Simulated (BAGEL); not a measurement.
# CCl4 (SMILES ClC(Cl)(Cl)Cl), step by step

We compute a structure relaxation (HF/pcseg-0), then a geometry optimisation (HF/pcseg-1), then a structure relaxation (HF/aug-pcseg-1), then a geometry optimisation (HF/pcseg-2) of CCl4. 

Program for the calculation: BAGEL 1.2.2.

**Experimental background.**

Q: Where does the vapour absorb in the ultraviolet?

A: Synchrotron photoabsorption at room temperature, with a resolution of a few meV, finds a weak lowest band at 6.156 eV, which the source links to Jahn–Teller distortion of the first excited state [1]. Stronger maxima follow at 7.06 and 8.93 eV, both assigned to valence transitions, although the second may also contain a 4s Rydberg contribution [1]. Earlier absorption spectra quoted there place the 7.06 eV maximum about 0.02 eV lower or higher [1]. The bands at 9.343 and 9.652 eV are of mixed valence and Rydberg character, the latter being the strongest, and a Rydberg band lies at 10.26 eV [1].

Q: What do the core-level spectra show?

A: Soft X-ray absorption of the gas gives chlorine L₃ peaks at 200.35 eV (2p₃/₂ → 7a₁*), 203.15 eV (2p₃/₂ → 8t₂*) and 203.98 eV (Rydberg), and a carbon K-edge peak at 290.91 eV (1s → 8t₂*) [3]. These are fitted components, assigned with the help of earlier literature [3]. The L₂ partners lie 1.6 eV higher [3], so a calculation without spin–orbit coupling should fall roughly 0.5 eV above the L₃ positions.

Q: What are the vibrational frequencies and the rotational constant?

A: Values quoted from earlier experiments are 218.0 cm⁻¹ for the e bend (ν₂), 309.7 cm⁻¹ for the t₂ bend (ν₄), 456.6 cm⁻¹ for the symmetric stretch (ν₁) and 790.6 cm⁻¹ for the asymmetric stretch (ν₃) [3]. Anharmonicity lowers such fundamentals below the harmonic frequencies, but ν₃ is also pushed upwards by Fermi resonance with ν₁ + ν₄, so it is a poor test of a harmonic calculation. The rotational constant, also quoted, is 0.057 cm⁻¹ [3].

Q: What is known of ionisation and positron binding?

A: The second ionisation energy, for removal of a 7t₂ electron, is 12.27 eV; this is an adiabatic value quoted from earlier photoelectron data [1]. Resonant annihilation in the gas gives a positron binding energy of 55 ± 10 meV, the wide error bar reflecting additional uncertainties in the measurement [2].

Sources

[1] "Symmetry Breaking in the Lowest-Lying Excited-State of CCl4: Valence Shell Spectroscopy in the 5.0–10.8 eV Photon Energy Range" (2024, doi:10.3390/molecules29235619)
[2] "Effect of chlorination on positron binding to hydrocarbons: experiment and theory" (2021, arXiv:2104.05338)
[3] "Measurement of Coherent Vibrational Dynamics with X-ray Transient Absorption Spectroscopy Simultaneously at the Carbon K- and Chlorine L$_{2,3}$- Edges" (2024, arXiv:2405.05437)

The runs below aren't set against these values.

### 1 The molecule

CCl4 has 5 atoms, charge 0, and is taken as a singlet. SMILES: `ClC(Cl)(Cl)Cl`. The shape is that of a GFN2-xTB optimisation. The run starts from this shape.

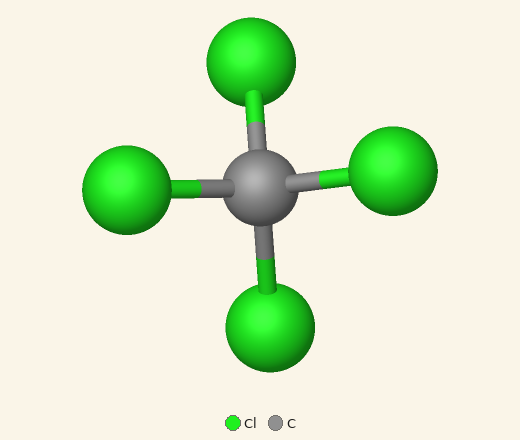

Viewed from a chosen angle; chlorine green, carbon grey.

### 2 A structure relaxation at HF/pcseg-0 (density fitting with tzvpp-jkfit, property bond length) (run 1)

Contents of hf.json:

```json
{ "bagel": [

{
  "title": "molecule",
  "basis": "pcseg-0.json",
  "df_basis": "tzvpp-jkfit",
  "angstrom": true,
  "geometry": [
    { "atom": "Cl", "xyz": [   -0.670280,    0.147370,    1.630230 ] },
    { "atom": "C", "xyz": [   -0.000110,    0.000140,   -0.000110 ] },
    { "atom": "Cl", "xyz": [    1.447100,   -1.016220,    0.047530 ] },
    { "atom": "Cl", "xyz": [   -1.202890,   -0.736450,   -1.067600 ] },
    { "atom": "Cl", "xyz": [    0.426170,    1.605160,   -0.610050 ] }
  ]
},
{
  "title": "optimize",
  "opttype": "energy",
  "redundant": true,
  "maxiter": 40,
  "method": [
    {
      "title": "hf"
    }
  ]
}

]}
```

The basis set pcseg-0 is read from a file made from the Basis Set Exchange's data (not shown).

Launch:

```sh
$ BAGEL_NUM_THREADS=1 BAGEL hf.json > hf.out
```

The program printed:

```text
* using 1 threads per process

  ===============================================================
  ===============================================================

  *** Geometry ***

  { "atom" : "Cl", "xyz" : [     -1.266646,      0.278489,      3.080688 ] },
  { "atom" : "C", "xyz" : [     -0.000208,      0.000265,     -0.000208 ] },
  { "atom" : "Cl", "xyz" : [      2.734623,     -1.920377,      0.089819 ] },
  { "atom" : "Cl", "xyz" : [     -2.273133,     -1.391689,     -2.017472 ] },
  { "atom" : "Cl", "xyz" : [      0.805345,      3.033313,     -1.152827 ] },

  Number of auxiliary basis functions:      587

  Since a DF basis is specified, we compute 2- and 3-index integrals:
    o Being stored without compression. Storage requirement is 0.017 GB

  Number of basis functions:       61
  Number of electrons      :       74

    * METHOD: MOLECULE                             0.81

    o Connectivitiy analysis
       bond:       0     1     bond length    3.3426 bohr
       bond:       1     2     bond length    3.3431 bohr
       bond:       1     3     bond length    3.3426 bohr
       bond:       1     4     bond length    3.3432 bohr
      Redundant internal coordinate generated (dim = 14)
    * Use approximate Hessian for optimization
    o Connectivitiy analysis
       bond:       0     1     bond length    3.3426 bohr
       bond:       1     2     bond length    3.3431 bohr
       bond:       1     3     bond length    3.3426 bohr
       bond:       1     4     bond length    3.3432 bohr
      Redundant internal coordinate generated (dim = 14)

  *** RHF ***

  === Nuclear Repulsion ===
   439.6969642634

      * DIIS with orbital gradients will be used.

  === RHF iteration (pcseg-0.json) ===
      0      -1873.17048325          0.02074309           0.30
      1      -1873.25776863          0.01732356           0.43
      2      -1873.35606431          0.00072196           0.28
      3      -1873.35714087          0.00021392           0.38
      4      -1873.35722575          0.00002840           0.54
      5      -1873.35722678          0.00000710           0.61
      6      -1873.35722681          0.00000066           0.78
      7      -1873.35722682          0.00000017           0.41
      8      -1873.35722682          0.00000002           0.35
      9      -1873.35722682          0.00000001           0.46
    * SCF iteration converged.

    * Permanent dipole moment:
           (    0.000366,    -0.000145,     0.000122) a.u.

  * Nuclear energy gradient

    o Atom   0
        x          0.0186744245
        y         -0.0041557483
        z         -0.0453880394
    o Atom   1
        x         -0.0001067025
        y         -0.0000242705
        z          0.0000152254
    o Atom   2
        x         -0.0402256273
        y          0.0282125547
        z         -0.0012803698
    o Atom   3
        x          0.0334685318
        y          0.0204692789
        z          0.0297388032
    o Atom   4
        x         -0.0118106266
        y         -0.0445018147
        z          0.0169143807
  * Gradient computed with                              5.51

  === Convergence status ===

                         Maximum     Tolerance   Converged?
  * Gradient            0.045388      0.000300           No
  * Displacement        0.044944      0.001200           No
  * Energy change   -1873.357227      0.000001           No

  *** Geometry optimization started ***
     iter         energy               grad rms       time

      1      -1873.35722682          0.02539200       11.14
      2      -1873.36525834          0.01734638       11.68
      3      -1873.37316032          0.00348105       11.28
      4      -1873.37354804          0.00051819       12.25
      5      -1873.37355719          0.00002194       11.90

  *** Geometry ***

  { "atom" : "Cl", "xyz" : [     -1.334648,      0.293442,      3.246075 ] },
  { "atom" : "C", "xyz" : [     -0.000100,      0.000113,     -0.000062 ] },
  { "atom" : "Cl", "xyz" : [      2.944848,     -1.928570,      0.111457 ] },
  { "atom" : "Cl", "xyz" : [     -2.352431,     -1.569767,     -2.099089 ] },
  { "atom" : "Cl", "xyz" : [      0.742382,      3.204684,     -1.258287 ] },

    * METHOD: OPTIMIZE                            58.29

  ===============================================================
```

Wall time 60 s (1 thread of Intel Xeon at 2.50GHz (Skylake/Cascade Lake), shared host); peak memory 0.21 GiB.

Steps, from the record of the run:

```tsv
step	energy from the first frame kept (eV)	largest force (eV/Å)
0	0.0000	2.5328
1	-0.2185	1.7301
2	-0.4336	0.3472
3	-0.4441	0.0519
4	-0.4444	0.0022
```

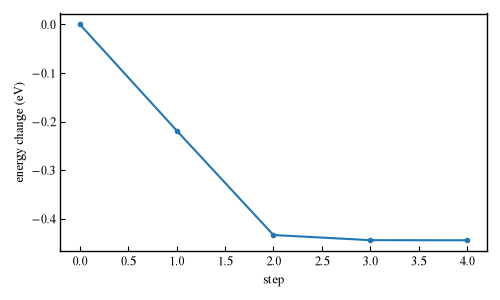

Energy along the run.

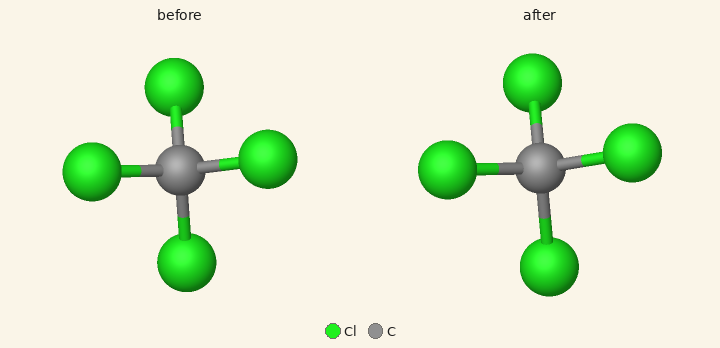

Before and after, at one scale.

After the run. Bond lengths: Cl1–C2 1.864 Å, C2–Cl3 1.864 Å, C2–Cl4 1.864 Å, C2–Cl5 1.864 Å. Angles: Cl1–C2–Cl3 109.5°, Cl1–C2–Cl4 109.5°, Cl1–C2–Cl5 109.5°, Cl3–C2–Cl4 109.5°, Cl3–C2–Cl5 109.5°, Cl4–C2–Cl5 109.5°.

### 3 A structure relaxation at HF/pcseg-1 (density fitting with tzvpp-jkfit, property bond length) (run 2)

Contents of calc.json:

```json
{ "bagel" : [

{
  "title" : "molecule",
  "basis" : "pcseg-1.json",
  "df_basis" : "tzvpp-jkfit",
  "angstrom" : true,
  "geometry" : [
    { "atom" : "Cl", "xyz" : [   -0.670280,    0.147370,    1.630230 ] },
    { "atom" : "C", "xyz" : [   -0.000110,    0.000140,   -0.000110 ] },
    { "atom" : "Cl", "xyz" : [    1.447100,   -1.016220,    0.047530 ] },
    { "atom" : "Cl", "xyz" : [   -1.202890,   -0.736450,   -1.067600 ] },
    { "atom" : "Cl", "xyz" : [    0.426170,    1.605160,   -0.610050 ] }
  ]
},
{
  "title" : "optimize",
  "opttype" : "energy",
  "redundant" : true,
  "maxiter" : 40,
  "method" : [
    {
      "title" : "hf"
    }
  ]
}

]}
```

The basis set pcseg-1 is read from a file made from the Basis Set Exchange's data (not shown).

Launch:

```sh
$ BAGEL_NUM_THREADS=1 BAGEL calc.json > calc.out
```

The program printed:

```text
* using 1 threads per process

  ===============================================================
  ===============================================================

  *** Geometry ***

  { "atom" : "Cl", "xyz" : [     -1.266646,      0.278489,      3.080688 ] },
  { "atom" : "C", "xyz" : [     -0.000208,      0.000265,     -0.000208 ] },
  { "atom" : "Cl", "xyz" : [      2.734623,     -1.920377,      0.089819 ] },
  { "atom" : "Cl", "xyz" : [     -2.273133,     -1.391689,     -2.017472 ] },
  { "atom" : "Cl", "xyz" : [      0.805345,      3.033313,     -1.152827 ] },

  Number of auxiliary basis functions:      587

  Since a DF basis is specified, we compute 2- and 3-index integrals:
    o Being stored without compression. Storage requirement is 0.035 GB

  Number of basis functions:       86
  Number of electrons      :       74

    * METHOD: MOLECULE                             1.55

    o Connectivitiy analysis
       bond:       0     1     bond length    3.3426 bohr
       bond:       1     2     bond length    3.3431 bohr
       bond:       1     3     bond length    3.3426 bohr
       bond:       1     4     bond length    3.3432 bohr
      Redundant internal coordinate generated (dim = 14)
    * Use approximate Hessian for optimization
    o Connectivitiy analysis
       bond:       0     1     bond length    3.3426 bohr
       bond:       1     2     bond length    3.3431 bohr
       bond:       1     3     bond length    3.3426 bohr
       bond:       1     4     bond length    3.3432 bohr
      Redundant internal coordinate generated (dim = 14)

  *** RHF ***

  === Nuclear Repulsion ===
   439.6969642634

      * DIIS with orbital gradients will be used.

  === RHF iteration (pcseg-1.json) ===
      0      -1875.53208098          0.01348334           1.14
      1      -1875.58799578          0.01147723           0.84
      2      -1875.66246878          0.00133874           1.19
      3      -1875.66486350          0.00023252           1.22
      4      -1875.66497102          0.00007079           0.55
      5      -1875.66497889          0.00001145           0.56
      6      -1875.66497904          0.00000180           1.01
      7      -1875.66497905          0.00000016           0.59
      8      -1875.66497905          0.00000003           0.44
      9      -1875.66497905          0.00000001           0.46
    * SCF iteration converged.

    * Permanent dipole moment:
           (    0.000444,    -0.000053,     0.000054) a.u.

  * Nuclear energy gradient

    o Atom   0
        x          0.0000036602
        y         -0.0000558512
        z          0.0000420308
    o Atom   1
        x         -0.0001010019
        y          0.0000240403
        z         -0.0000214117
    o Atom   2
        x          0.0000787785
        y         -0.0000935146
        z          0.0000482631
    o Atom   3
        x         -0.0000425146
        y         -0.0000578864
        z         -0.0000033973
    o Atom   4
        x          0.0000610779
        y          0.0001832120
        z         -0.0000654849
  * Gradient computed with                             14.46

  === Convergence status ===

                         Maximum     Tolerance   Converged?
  * Gradient            0.000183      0.000300          Yes
  * Displacement        0.000213      0.001200          Yes
  * Energy change   -1875.664979      0.000001           No

  *** Geometry optimization started ***
     iter         energy               grad rms       time

      1      -1875.66497905          0.00007311       23.42

  *** Geometry ***

  { "atom" : "Cl", "xyz" : [     -1.266646,      0.278489,      3.080688 ] },
  { "atom" : "C", "xyz" : [     -0.000208,      0.000265,     -0.000208 ] },
  { "atom" : "Cl", "xyz" : [      2.734623,     -1.920377,      0.089819 ] },
  { "atom" : "Cl", "xyz" : [     -2.273133,     -1.391689,     -2.017472 ] },
  { "atom" : "Cl", "xyz" : [      0.805345,      3.033313,     -1.152827 ] },

    * METHOD: OPTIMIZE                            23.42

  ===============================================================
```

It took 26 s on 1 thread of Intel Xeon at 2.50GHz (Skylake/Cascade Lake), shared host; peak memory 0.23 GiB.

(Continued in part 2 of 2.)
